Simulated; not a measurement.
# Pt: single-point calculation

System: Pt (I4/mmm, 2 atoms in the cell).
Method: DFT, revPBE, plane waves, PAW, no spin polarisation.

The structure derives from a Materials Project entry. Figures and captions count atoms from 1; the log counts them from 0 in places.

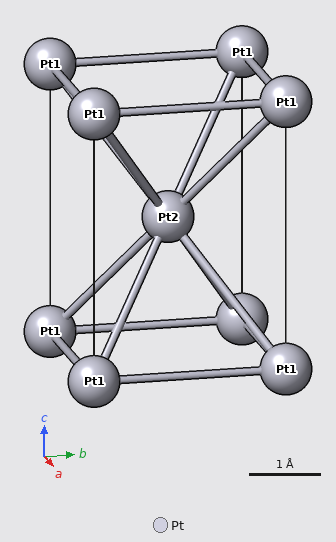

The structure (ball-and-stick view of the reduced cell, seen slightly off an axis; atoms are numbered from 1 in the order of the input). Near neighbours in the crystal (not all of them lie inside the picture): Pt has 12 Pt at 2.78 to 2.81 Å.

## Input file
```yaml
crystal:
  lattice:
    - [3.9364226027, 0.0, 0.0002197583]
    - [0.0, 3.9364226088, 0.0]
    - [-1.9680993353, 0.0, 2.0076474524]
  atoms:
    - { symbol: Pt, position: [0.0, 0.0, 0.0] }
    - { symbol: Pt, position: [0.5, 0.5, 0.0] }
basis:
  ecutwfc: "18.4 Ry"
kpoints:
  mp_grid: { grid: [9, 9, 17] }
hamiltonian:
  xc: revpbe
scf:
  occupations: { method: gaussian, width: 0.1 }
output:
  forces: true
  eigenvalues: true
  stress: true
```

Run on 8 threads of Intel Xeon (Granite Rapids), 192 GiB of memory available, shared host.

Launch command:
```bash
dft run input.yaml --threads 8 --pin off --max-ram 20480MiB --backend cpu --events-out ev --progress --plain --runs-dir out
```

## What the program printed
```
Warning: basis.ecutwfc = 250.34475346308957 eV is below the records' recommended 420 eV, and the density's cutoff is lower with it unless basis.ecutrho_ratio is high enough to keep the records' density cutoff: compare with a run at a higher cutoff
Engine: dft, x86_64-unknown-linux-gnu
Pseudopotentials: kind: paw
Pseudopotential: Pt, paw, valence charge 18, recommended cutoff 420 eV (normal), Pt.paw
Functional definition: revPBE
  parameter kappa = 1.245
  parameter beta = 0.06672455060314922
  exchange = pbe_x(kappa = kappa, mu = beta*pi^2/3)
  correlation = pbe_c(beta = beta)
Crystal: 2 atoms, lattice volume = 31.111 Å³
Basis set: ecut = 250.34475346308957 eV, 275 PW (Γ), exchange–correlation on 48×48×30 points (8 copies of the dense FFT grid, shifted against one another)
Bands: 22, of which v1, the nominal top of the filled ones, is band 18 counted from 1 (17 counted from 0)
Symmetry: 8 space group operations
Space group: C2/m (ITA 12), of the structure as read, at distance tolerance 3.1e-5 Å
k-points: 385 of 1377
Non-local potential: Pt, projectors of the file, l = 0: 3, l = 1: 2, l = 2: 2, l = 3: 1
PAW form: soft (Blöchl's): semilocal exchange-correlation on the pseudo side does not see the compensation charge
PAW frozen core: Pt, regenerated for the run's functional, and the local potential with it (the file was generated under x = pbe(κ = 0.804, μ = 0.2195149727645171), c = pbe(β = 0.06672455060314922))
PAW one-centre angular grid: Pt, 590 points (default); XC on 64 Gauss nodes
Initial density: superposition of atomic densities (neutral atoms: chi_scale 0, normalization atom), corrected by the library's trained network
Initial wavefunctions: pseudopotential atomic-orbital guess
Functional: x = revpbe(κ = 1.245, μ = 0.2195149727645171), c = pbe(β = 0.06672455060314922)
SCF iter   1: F=—  HF=-25062.846613 eV  |F-HF|=—  |Δ(HF+E_count)|=         —  Δρ=3.98e-2  dr2=1.86e-1  ethr=1.77e-3  ⟨swp⟩=4.1  Hψ=30451  notcnv=0
preconditioner: auto → Kerker (q_TF=auto, 2.795 Å⁻¹)  [metal: Δε(μ)=0.000 eV  Ē_g=9.150 eV  σ=0.100 eV  W_gap=0.00  n_scr=14 (ndim 8)  ℏωp=29.8 eV  f_vac=0.000  D(μ)=3.89/eV (n_scr^D=56)]
SCF iter   2: F=—  HF=-25062.805761 eV  |F-HF|=—  |Δ(HF+E_count)|=   4.09e-2  Δρ=2.03e-2  dr2=3.91e-2  ethr=5.16e-4  ⟨swp⟩=2.6  Hψ=15267  notcnv=0  defer=1
SCF iter   3: F=—  HF=-25062.798712 eV  |F-HF|=—  |Δ(HF+E_count)|=   7.05e-3  Δρ=3.21e-3  dr2=1.61e-3  ethr=1.09e-4  ⟨swp⟩=2.0  Hψ=16760  notcnv=0  defer=1
SCF iter   4: F=—  HF=-25062.798648 eV  |F-HF|=—  |Δ(HF+E_count)|=   6.40e-5  Δρ=2.86e-4  dr2=1.03e-5  ethr=4.48e-6  ⟨swp⟩=2.7  Hψ=14664  notcnv=0  defer=1
SCF iter   5: F=—  HF=-25062.798644 eV  |F-HF|=—  |Δ(HF+E_count)|=   4.14e-6  Δρ=5.17e-5  dr2=4.35e-7  ethr=2.86e-8  ⟨swp⟩=1.4  Hψ=9557  notcnv=0  defer=1
SCF iter   6: F=-25062.798644 eV  HF=-25062.798644 eV  |F-HF|=7.29e-9  |Δ(HF+E_count)|=   1.66e-7  Δρ=9.05e-6  dr2=1.72e-8  ethr=2.78e-10  ⟨swp⟩=3.3  Hψ=24283  notcnv=0
SCF 1 converged in 6 iterations: F = -25062.798644 eV  dr2 = 1.72e-8
  greatest PAW one-centre occupation: 1.001 electrons in one spin orbital (limit 2), on the Pt atom at site 1 (counted from 0), in its partial waves of l = 1
SCF converged after 6 iterations
Free energy (F): -25062.798644 eV
Harris-Foulkes:  -25062.798644 eV  (|F-HF|=7.29e-9)
Internal energy: -25062.779147 eV  (E = F + TS)
E sigma→0 (E₀):  -25062.788895 eV
Entropy (-TS):   -0.019497 eV (-9.748 meV/atom)
Fermi energy:    22.535676 eV
--- Per-component energies (eV) ---
  E_band       = -288.756714
  E_kinetic    = 1289.119139
  E_local      = -2992.382466  (includes V_loc(G=0)·N_el)
  E_nonlocal   = 379.780916
  E_hartree    = 1105.776360
  E_xc         = -527.027019
  E_vxc        = -609.611064  (∫ρ·V_xc dr)
  E_paw        = -18919.923967  (= ΣΔE_a)
  E_vpaw       = -567.214282  (= ΣTr[D̂ρ^β])
  E_aug_tail   = 0.002555  (compensation charges beyond the density's cutoff)
  E_ewald      = -5398.070639
  E_core_change = -0.054026  (= ΣΔE_core)
  E_smearing   = -0.019497  (= −TS)
  E_closure    = -0.000000  (closes the sum)
  Σ components = -25062.798644   (vs F -25062.798644, Δ=0.00e0)
--- Forces (eV/Å), atoms counted from 1 ---
  atom   1  Pt     0.00000000     0.00000000     0.00000000
  atom   2  Pt    -0.00000000     0.00000000     0.00000000
  max |Σ_I F_I| component: 6.31e-29 eV/Å
--- Stress (GPa, compression-positive) ---
        9.378475      -0.000000       0.026516
       -0.000000       9.231378      -0.000000
        0.026515      -0.000000       6.967622
  P = ⅓ Tr σ = 8.5258 GPa (85.258 kbar)
--- Band table (eV; the first three rows and the last of 385) ---
  k-point 0: bands = ["-76.4012", "-76.3652", "-30.5641", "-30.3675", "-30.3307", "-30.1775", "-30.1749", "-30.1628", "12.6748", "15.7947", "16.1946", "18.7460", "18.9746", "18.9772", "20.9507", "21.1629", "22.5341", "22.8484", "23.2073", "24.6606", "31.2906", "33.8081"]
  k-point 1: bands = ["-76.4021", "-76.3659", "-30.5596", "-30.3689", "-30.3386", "-30.2222", "-30.1833", "-30.1807", "12.8508", "15.9179", "16.3114", "18.6392", "19.0522", "19.0549", "20.6863", "21.2074", "22.0105", "22.3280", "23.1069", "25.6848", "30.9326", "33.7998"]
  k-point 2: bands = ["-76.4011", "-76.3655", "-30.5366", "-30.3913", "-30.3279", "-30.2818", "-30.2128", "-30.2102", "13.3653", "16.2622", "16.6495", "18.2978", "19.2861", "19.2887", "20.3252", "20.7578", "21.3367", "21.8010", "23.1041", "27.2766", "30.3302", "33.2706"]
  k-point 384: bands = ["-76.3794", "-76.3759", "-30.5538", "-30.5515", "-30.3011", "-30.2901", "-30.2621", "-30.2594", "15.6085", "15.8254", "18.5731", "18.7131", "19.0467", "19.1296", "20.4461", "20.4690", "22.0423", "22.3651", "22.9648", "23.9938", "28.9892", "30.1228"]
```

## Results in brief

```json
{"quantity": "outcome", "value": "converged"}
{"quantity": "space group (tolerance 0.01 Å)", "value": "I4/mmm (139)"}
{"quantity": "electrons treated", "value": "36"}
{"quantity": "free energy", "value": "−25062.7986 eV"}
{"quantity": "Fermi energy", "value": "22.536 eV"}
{"quantity": "gap on the k-point mesh", "value": "none (metallic)"}
{"quantity": "pressure", "value": "8.53 GPa"}
{"quantity": "largest force (length of the vector)", "value": "under 0.001 eV/Å"}
{"quantity": "wall time", "value": "0.91 s (CPU time 4.2 s)"}
{"quantity": "peak memory", "value": "0.41 GiB"}
```

## Remarks

Settings chosen away from the usual ones: hamiltonian.xc set to revpbe (from pbe); basis.ecutwfc set to 18.4 Ry (from 420). These settings are looser than, or depart from, a standard set-up, so the numbers are not reference values for this system. The program warns: the cutoff is below the recommended one. Spin–orbit coupling is left out, which matters for Pt.
